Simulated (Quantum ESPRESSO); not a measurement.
# Fe2B: parallel and opposed starts, part 2 of 2

A self-consistent run ends on one state, which hangs on the start. Several orders of Fe2B are started in Quantum ESPRESSO and their energies compared.

Quantum ESPRESSO 7.5; PBE; plane waves with GBRV 1.5 PBE potentials, no spin-orbit coupling.

So far, largest spin moment in the atom's sphere (μB): step 2 (run 1 (ferro ++++)) 1.99.

The database entry behind the starting cell differs from later determinations by our own check (0.1 to 0.3 % short, probably kX units), so it need not match the best structure at ambient conditions.

### 3. Run 2 (antiferro ++−−)

pw.py

```python
from ase import Atoms
from ase.calculators.espresso import Espresso, EspressoProfile

atoms = Atoms(['Fe', 'Fe', 'Fe', 'Fe', 'B', 'B'],
    cell=[[-2.5495, 2.5495, 2.12],
         [2.5495, -2.5495, 2.12],
         [2.5495, 2.5495, -2.12]],
    scaled_positions=[[0.167, 0.667, 0.834],
         [0.333, 0.167, 0.5],
         [0.833, 0.333, 0.166],
         [0.667, 0.833, 0.5],
         [0.75, 0.75, 0.0],
         [0.25, 0.25, 0.0]],
    pbc=True,
    magmoms=[2.8, 2.8, -2.8, -2.8, 0.0, 0.0])
input_data = {
    'control': {'calculation': 'scf', 'prefix': 'pwscf', 'outdir': './tmp', 'disk_io': 'nowf', 'tprnfor': True, 'tstress': True},
    'system': {'ecutwfc': 40.0, 'ecutrho': 280.0, 'nbnd': 46, 'occupations': 'smearing', 'smearing': 'fd', 'degauss': 0.00734986, 'nspin': 2},
    'electrons': {'conv_thr': 1.2e-08, 'electron_maxstep': 150, 'mixing_beta': 0.3},
}
atoms.calc = Espresso(
    profile=EspressoProfile(command='mpirun -n 4 pw.x -nk 4', pseudo_dir='pseudo'),
    pseudopotentials={'B': 'b_pbe_v1.4.uspp.F.UPF', 'Fe': 'fe_pbe_v1.5.uspp.F.UPF'},
    input_data=input_data,
    kpts=(8, 8, 8),
    koffset=(0, 0, 0))
atoms.get_potential_energy()
energy = atoms.calc.results['free_energy']
print(f'free energy: {energy:.6f} eV')
print('site moments (muB):', atoms.get_magnetic_moments().round(3))
```

Command:

```bash
$ OMP_NUM_THREADS=1 python3 pw.py > pw.log
```

Output:

```text
[banner, memory and clock lines left out]
free energy: -13799.585259 eV
site moments (muB): [ 1.135  1.135 -1.135 -1.135  0.     0.   ]

--- espresso.pwo ---
Program PWSCF v.7.5 starts

Warning: card &CELL ignored
Warning: card &FCP ignored
Warning: card &RISM ignored

     Message from routine setup:
     using ibrav=0 with symmetry is DISCOURAGED, use correct ibrav instead

     bravais-lattice index     =            0
     lattice parameter (alat)  =       7.9040  a.u.
     unit-cell volume          =     371.9654 (a.u.)^3
     number of atoms/cell      =            6
     number of atomic types    =            3
     number of electrons       =        70.00
     number of Kohn-Sham states=           46
     kinetic-energy cutoff     =      40.0000  Ry
     charge density cutoff     =     280.0000  Ry
     scf convergence threshold =      1.2E-08
     mixing beta               =       0.3000
     number of iterations used =            8  plain     mixing
     Exchange-correlation=  SLA  PW   PBX  PBC
                           (   1   4   3   4   0   0   0)

     celldm(1)=   7.904004  celldm(2)=   0.000000  celldm(3)=   0.000000
     celldm(4)=   0.000000  celldm(5)=   0.000000  celldm(6)=   0.000000

     crystal axes: (cart. coord. in units of alat)
               a(1) = (  -0.609546   0.609546   0.506859 )
               a(2) = (   0.609546  -0.609546   0.506859 )
               a(3) = (   0.609546   0.609546  -0.506859 )

     reciprocal axes: (cart. coord. in units 2 pi/alat)
               b(1) = ( -0.000000  0.820282  0.986467 )
               b(2) = (  0.820282 -0.000000  0.986467 )
               b(3) = (  0.820282  0.820282  0.000000 )

     PseudoPot. # 1 for Fe read from file:
     fe_pbe_v1.5.uspp.F.UPF
     Pseudo is Ultrasoft + core correction, Zval = 16.0

     PseudoPot. # 2 for Fe read from file:
     fe_pbe_v1.5.uspp.F.UPF
     Pseudo is Ultrasoft + core correction, Zval = 16.0

     PseudoPot. # 3 for B  read from file:
     b_pbe_v1.4.uspp.F.UPF
     Pseudo is Ultrasoft + core correction, Zval =  3.0

     atomic species   valence    mass     pseudopotential
     Fe               16.00    55.84500     Fe( 1.00)
     Fe1              16.00    55.84500     Fe( 1.00)
     B                 3.00    10.81000     B ( 1.00)

     Starting magnetic structure
     atomic species   magnetization
     Fe              0.175
     Fe1            -0.175
     B               0.000

      4 Sym. Ops. (no inversion) found ( 2 have fractional translation)

   Cartesian axes

     site n.     atom                  positions (alat units)
         1        Fe     tau(   1) = (   0.8131348   0.2035885   0.0000000  )
         2        Fe     tau(   2) = (   0.2035885   0.4059579   0.0000000  )
         3        Fe1    tau(   3) = (  -0.2035885   0.4059579   0.5068595  )
         4        Fe1    tau(   4) = (   0.4059579   0.2035885   0.5068595  )
         5        B      tau(   5) = (   0.0000000   0.0000000   0.7602892  )
         6        B      tau(   6) = (   0.0000000   0.0000000   0.2534297  )

     number of k points=    95  Fermi-Dirac smearing, width (Ry)=  0.0073
                       cart. coord. in units 2pi/alat
        k(    1) = (   0.0000000   0.0000000   0.0000000), wk =   0.0019531
        k(    2) = (   0.1025353   0.1025353   0.0000000), wk =   0.0078125
        k(    3) = (   0.2050705   0.2050705   0.0000000), wk =   0.0078125
        k(    4) = (   0.3076058   0.3076058   0.0000000), wk =   0.0078125
        k(    5) = (  -0.4101411  -0.4101411   0.0000000), wk =   0.0039062
        [... 90 further k-points ...]

     Dense  grid:    29397 G-vectors     FFT dimensions: (  48,  48,  45)

     Smooth grid:    12681 G-vectors     FFT dimensions: (  32,  32,  32)

     Check: negative core charge=   -0.000056
     Generating pointlists ...
     new r_m :   0.2145 (alat units)  1.6956 (a.u.) for type    1
     new r_m :   0.2145 (alat units)  1.6956 (a.u.) for type    2
     new r_m :   0.2091 (alat units)  1.6526 (a.u.) for type    3

     Initial potential from superposition of free atoms

     starting charge      65.9994, renormalised to      70.0000
     Starting wfcs are   60 randomized atomic wfcs

     Self-consistent Calculation

     iteration #  1     ecut=    40.00 Ry     beta= 0.30
     Davidson diagonalization with overlap
     ethr =  1.00E-02,  avg # of iterations =  2.0

     total energy              =   -1011.39339219 Ry
     estimated scf accuracy    <      11.36222882 Ry

     total magnetization       =    -0.00 Bohr mag/cell
     absolute magnetization    =     7.13 Bohr mag/cell

     iteration #  2     ecut=    40.00 Ry     beta= 0.30
     Davidson diagonalization with overlap
     ethr =  1.00E-02,  avg # of iterations =  2.7

     total energy              =   -1013.89751160 Ry
     estimated scf accuracy    <       2.19500656 Ry

     total magnetization       =     0.00 Bohr mag/cell
     absolute magnetization    =     7.34 Bohr mag/cell

     [... further iterations left out ...]

     iteration # 26     ecut=    40.00 Ry     beta= 0.30
     Davidson diagonalization with overlap
     ethr =  5.03E-11,  avg # of iterations =  2.0

     total energy              =   -1014.25089788 Ry
     estimated scf accuracy    <       0.00000008 Ry

     total magnetization       =     0.00 Bohr mag/cell
     absolute magnetization    =     4.94 Bohr mag/cell

     iteration # 27     ecut=    40.00 Ry     beta= 0.30
     Davidson diagonalization with overlap
     ethr =  5.03E-11,  avg # of iterations =  1.0

     Magnetic moment per site  (integrated on atomic sphere of radius R)
     atom   1 (R=0.215)  charge= 13.7554  magn=  1.1351
     atom   2 (R=0.215)  charge= 13.7554  magn=  1.1351
     atom   3 (R=0.215)  charge= 13.7554  magn= -1.1354
     atom   4 (R=0.215)  charge= 13.7554  magn= -1.1354
     atom   5 (R=0.209)  charge=  2.0462  magn=  0.0000
     atom   6 (R=0.209)  charge=  2.0462  magn=  0.0000

     End of self-consistent calculation

     Number of k-points >= 100: set verbosity='high' to print the bands.

     the Fermi energy is    18.0688 ev

!    total energy              =   -1014.25089790 Ry
     estimated scf accuracy    <          3.3E-09 Ry
     smearing contrib. (-TS)   =      -0.02438502 Ry
     internal energy E=F+TS    =   -1014.22651288 Ry

     The total energy is F=E-TS. E is the sum of the following terms:
     one-electron contribution =    -484.32081888 Ry
     hartree contribution      =     284.54129017 Ry
     xc contribution           =    -122.60393235 Ry
     ewald contribution        =    -691.84305182 Ry

     total magnetization       =    -0.00 Bohr mag/cell
     absolute magnetization    =     4.94 Bohr mag/cell

     convergence has been achieved in  27 iterations

     Forces acting on atoms (cartesian axes, Ry/au):

     atom    1 type  1   force =    -0.00506470   -0.00960575   -0.00000000
     atom    2 type  1   force =    -0.00506470    0.00960575   -0.00000000
     atom    3 type  2   force =     0.00506665    0.00960638    0.00000000
     atom    4 type  2   force =     0.00506665   -0.00960638   -0.00000000
     atom    5 type  3   force =    -0.00000195   -0.00000000    0.00000000
     atom    6 type  3   force =    -0.00000195   -0.00000000    0.00000000

     Total force =     0.021720     Total SCF correction =     0.000051

     Computing stress (Cartesian axis) and pressure

          total   stress  (Ry/bohr**3)                   (kbar)     P=     -125.35
  -0.00096807   0.00000000  -0.00000000         -142.41        0.00       -0.00
   0.00000000  -0.00085613  -0.00000000            0.00     -125.94       -0.00
   0.00000000   0.00000000  -0.00073204            0.00        0.00     -107.69
```

Wall time 3.8 min (4 MPI ranks of Arm Neoverse N1, shared host); peak memory 0.66 GiB; 15 min of CPU time.

Spin moment in the atom's sphere by atom:

| atom | spin moment in the atom's sphere (μB) |
| --- | --- |
| Fe1 | 1.14 |
| Fe2 | 1.14 |
| Fe3 | -1.14 |
| Fe4 | -1.14 |
| B5 | 0.00 |
| B6 | 0.00 |

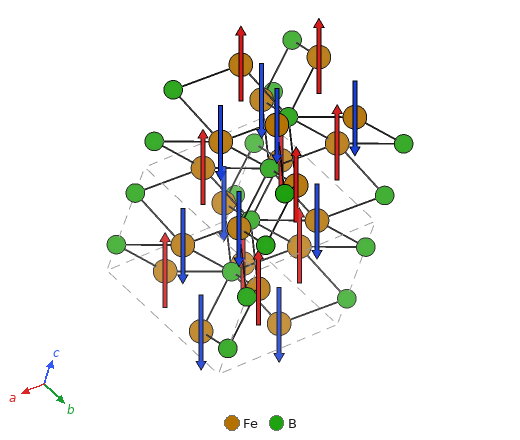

Spin moment in the atom's sphere as arrows, the longest 1.14 μB. Up and down stand for the sign. Arrows give size and sign along the axis of quantisation, drawn up and down the page. The two directions have two colours. 1×1×2 conventional cells are drawn. Some periodic images of atoms are drawn too.

Read from the output:

```yaml
smearing_term_ts: 0.3318 eV
pressure: -12.53 GPa
magnetization: 0 μB
absolute_magnetization: 4.941 μB
final_state: antiferromagnetic
```

### 4. Run 3, typed as antiferro +−+−

pw.py: that of step 3 with these lines changed.

```diff
@@ -14,3 +14,3 @@
     pbc=True,
-    magmoms=[2.8, 2.8, -2.8, -2.8, 0.0, 0.0])
+    magmoms=[2.8, -2.8, 2.8, -2.8, 0.0, 0.0])
 input_data = {
```

Command:

```bash
$ OMP_NUM_THREADS=1 python3 pw.py > pw.log
```

Output:

```text
     [... lines left out ...]
free energy: -13799.802071 eV
site moments (muB): [ 1.599 -1.599  1.599 -1.599 -0.    -0.   ]
--- espresso.pwo ---
Program PWSCF v.7.5 starts
     [... lines left out ...]
     number of atoms/cell      =            6
     [... lines left out ...]
     number of electrons       =        70.00
     number of Kohn-Sham states=           46
     kinetic-energy cutoff     =      40.0000  Ry
     charge density cutoff     =     280.0000  Ry
     scf convergence threshold =      1.2E-08
     [... lines left out ...]
      8 Sym. Ops., with inversion, found ( 4 have fractional translation)
     [... lines left out ...]
     number of k points=    95  Fermi-Dirac smearing, width (Ry)=  0.0073
     [... lines left out ...]
     iteration # 15     ecut=    40.00 Ry     beta= 0.30
     [... lines left out ...]
     Magnetic moment per site  (integrated on atomic sphere of radius R)
     atom   1 (R=0.215)  charge= 13.7538  magn=  1.5988
     atom   2 (R=0.215)  charge= 13.7538  magn= -1.5991
     atom   3 (R=0.215)  charge= 13.7538  magn=  1.5988
     atom   4 (R=0.215)  charge= 13.7538  magn= -1.5991
     atom   5 (R=0.209)  charge=  2.0570  magn= -0.0000
     atom   6 (R=0.209)  charge=  2.0570  magn= -0.0000
     [... lines left out ...]
     the Fermi energy is    18.0912 ev
!    total energy              =   -1014.26683323 Ry
     estimated scf accuracy    <          7.5E-09 Ry
     smearing contrib. (-TS)   =      -0.01621659 Ry
     [... lines left out ...]
     total magnetization       =    -0.00 Bohr mag/cell
     absolute magnetization    =     6.94 Bohr mag/cell
     convergence has been achieved in  15 iterations
     [... lines left out ...]
     Total force =     0.009576     Total SCF correction =     0.000115
     [... lines left out ...]
          total   stress  (Ry/bohr**3)                   (kbar)     P=      -70.00
     [... lines left out ...]
```

The job ended after 2.3 min (4 MPI ranks; peak memory 0.66 GiB; 9.1 min of CPU time).

Spin moment in the atom's sphere by atom:

| atom | spin moment in the atom's sphere (μB) |
| --- | --- |
| Fe1 | 1.60 |
| Fe2 | -1.60 |
| Fe3 | 1.60 |
| Fe4 | -1.60 |
| B5 | 0.00 |
| B6 | 0.00 |

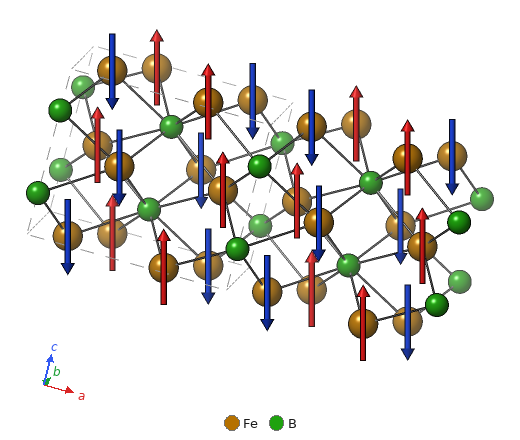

Spin moment in the atom's sphere as arrows, the longest 1.60 μB. Up and down stand for the sign. Arrows give size and sign along the axis of quantisation, drawn up and down the page. The two directions have two colours. 2×1×1 conventional cells are drawn. Some periodic images of atoms are drawn too.

Read from the output:

- smearing term TS: 0.2206 eV
- pressure: -7.000 GPa
- magnetization: 0 μB
- absolute magnetization: 6.938 μB
- final state: antiferromagnetic

### 5. Start 4: no spin polarisation

pw.py: that of step 4 with these lines changed.

```diff
@@ -13,7 +13,6 @@
          [0.25, 0.25, 0.0]],
-    pbc=True,
-    magmoms=[2.8, -2.8, 2.8, -2.8, 0.0, 0.0])
+    pbc=True)
 input_data = {
     'control': {'calculation': 'scf', 'prefix': 'pwscf', 'outdir': './tmp', 'disk_io': 'nowf', 'tprnfor': True, 'tstress': True},
-    'system': {'ecutwfc': 40.0, 'ecutrho': 280.0, 'nbnd': 46, 'occupations': 'smearing', 'smearing': 'fd', 'degauss': 0.00734986, 'nspin': 2},
+    'system': {'ecutwfc': 40.0, 'ecutrho': 280.0, 'nbnd': 46, 'occupations': 'smearing', 'smearing': 'fd', 'degauss': 0.00734986},
     'electrons': {'conv_thr': 1.2e-08, 'electron_maxstep': 150, 'mixing_beta': 0.3},
@@ -29,2 +28 @@
 print(f'free energy: {energy:.6f} eV')
-print('site moments (muB):', atoms.get_magnetic_moments().round(3))
```

Command:

```bash
$ OMP_NUM_THREADS=1 python3 pw.py > pw.log
```

Output:

```text
     [... lines left out ...]
free energy: -13799.535118 eV
--- espresso.pwo ---
Program PWSCF v.7.5 starts
     [... lines left out ...]
     number of atoms/cell      =            6
     [... lines left out ...]
     number of electrons       =        70.00
     number of Kohn-Sham states=           46
     kinetic-energy cutoff     =      40.0000  Ry
     charge density cutoff     =     280.0000  Ry
     scf convergence threshold =      1.2E-08
     [... lines left out ...]
     16 Sym. Ops., with inversion, found ( 8 have fractional translation)
     [... lines left out ...]
     number of k points=    59  Fermi-Dirac smearing, width (Ry)=  0.0073
     [... lines left out ...]
     iteration # 11     ecut=    40.00 Ry     beta= 0.30
     [... lines left out ...]
     the Fermi energy is    17.9492 ev
!    total energy              =   -1014.24721256 Ry
     estimated scf accuracy    <          2.9E-09 Ry
     smearing contrib. (-TS)   =      -0.02840270 Ry
     [... lines left out ...]
     convergence has been achieved in  11 iterations
     [... lines left out ...]
     Total force =     0.019773     Total SCF correction =     0.000208
     [... lines left out ...]
          total   stress  (Ry/bohr**3)                   (kbar)     P=     -182.94
     [... lines left out ...]
```

It took 36 s on 4 MPI ranks; peak memory 0.47 GiB.

Numbers from this step:

- smearing term TS: 0.3864 eV
- pressure: -18.29 GPa
- final state: non-magnetic (no spin polarisation)

### 6. An input with a fault

As a test, an input with a fault in it is run.

pw.in

```
&CONTROL
  calculation = 'scf'
  prefix = 'pwscf'
  outdir = './tmp'
  pseudo_dir = './pseudo'
  disk_io = 'nowf'
  tprnfor = .true.
  tstress = .true.
/
&SYSTEM
  ibrav = 0
  nat = 6
  ntyp = 3
  ecutwfc = 40
  ecutrho = 280
  nbnd = 52
  occupations = 'smearing'
  smearing = 'fd'
  degauss = 0.00734986
  nspin = 2
  starting_magnetization(1) = 0.175
  starting_magnetization(2) = 0
/
&ELECTRONS
  conv_thr = 1.2d-08
  electron_maxstep = 50
  mixing_beta = 0.3
/
ATOMIC_SPECIES
Fe     55.8450 fe_pbe_v1.5.uspp.F.UPF
B      10.8100 b_pbe_v1.4.uspp.F.UPF
CELL_PARAMETERS angstrom
  -2.5495000000    2.5495000000    2.1200000000
   2.5495000000   -2.5495000000    2.1200000000
   2.5495000000    2.5495000000   -2.1200000000
ATOMIC_POSITIONS crystal
Fe      0.1670000000    0.6670000000    0.8340000000
Fe      0.3330000000    0.1670000000    0.5000000000
Fe      0.8330000000    0.3330000000    0.1660000000
Fe      0.6670000000    0.8330000000    0.5000000000
B       0.7500000000    0.7500000000    0.0000000000
B       0.2500000000    0.2500000000    0.0000000000
K_POINTS automatic
8 8 8 0 0 0
```

Command:

```bash
$ OMP_NUM_THREADS=1 mpirun -n 4 pw.x -nk 4 -in pw.in > pw.out
```

Output:

```text
     [... lines left out ...]
Program PWSCF v.7.5 starts
     Error in routine  card_atomic_species (5010):
     cannot read atomic specie from: CELL_PARAMETERS angstrom
 %%%%%%%%%%%%%%%%%%%%%%%%%%%%%%%%%%%%%%%%%%%%%%%%%%%%%%%%%%%%%%%%%%%%%%%%%%%%%%
     stopping ...
```

Wall time 0.54 s (4 MPI ranks); peak memory 0.05 GiB.

The input was rejected at the start.

The program's message: “card_atomic_species (5010): cannot read atomic specie from: CELL_PARAMETERS angstrom”

The fault put into the input: a wrong number of types.

### 7. Energies of the orders

An order is kept where moments of 0.15 μB or more survive with the typed signs; meshes match where a doubled cell samples the same k points as the first cell.

Orders:

| start | final state | typed order kept | energy over the lowest (meV a seeded atom) | largest site moment (μB) | net moment (μB a cell of the first run) | mesh matched | CPU time (s) |
| --- | --- | --- | --- | --- | --- | --- | --- |
| ferro ++++ | ferromagnetic | yes | 0 | 1.993 | 7.736 | yes | 334.4 |
| antiferro ++-- | antiferromagnetic | yes | 219.1 | 1.135 | 6.45e-4 | yes | 903.4 |
| antiferro +-+- | antiferromagnetic | yes | 164.9 | 1.599 | 0 | yes | 544.7 |
| no spin polarisation | non-magnetic | - | 231.6 | 0 | 0 | yes | 139.8 |

### 8. Summary of results

| Item | Value |
| --- | --- |
| lowest state found | ferromagnetic (from ferro ++++) |
| largest site moment | 1.99 μB |
| next state with moments | antiferromagnetic, 165 meV a seeded atom higher |
| state without moments | 232 meV a seeded atom higher |

What this shows: Only these 4 starts were compared; other wavevectors, canted and longer-period orders were not. A computed site moment is spin alone and hangs on the region that is counted: the program's spheres do not touch and miss the tail of the moment. Measured moments hold any orbital part as well, and belong to the order of the sample, which need not be the order of this run. Energies are free energies at an electronic temperature of 1160 K, which lowers moments and differences where the moments are itinerant.

Calculation against experiment:

```
        quantity  measured  in the sphere
moment (Fe) (μB)       1.9  1.99 (+4.9 %)
```

Measured values from arxiv:2104.13724 (2021).

How well it matches: The moment is off by +4.9 %. No cell relaxation is part of this session.

[Logs and program files are shortened in this print: banners, set-up blocks, solver, clock and traceback lines can be left out without a mark of their own.]

[Logs are printed without paths, hosts, clocks, repeated set-up lines and the standing remarks that a program may print on its own settings, such as how far it seeks lower states.]

[Hosts, paths, dates, database ids (printed as entryN), source tags and the programs' standing remarks are cut or masked in the printed files.]

[Where a cell is said to come from a database of computed structures, the database is the Materials Project.]
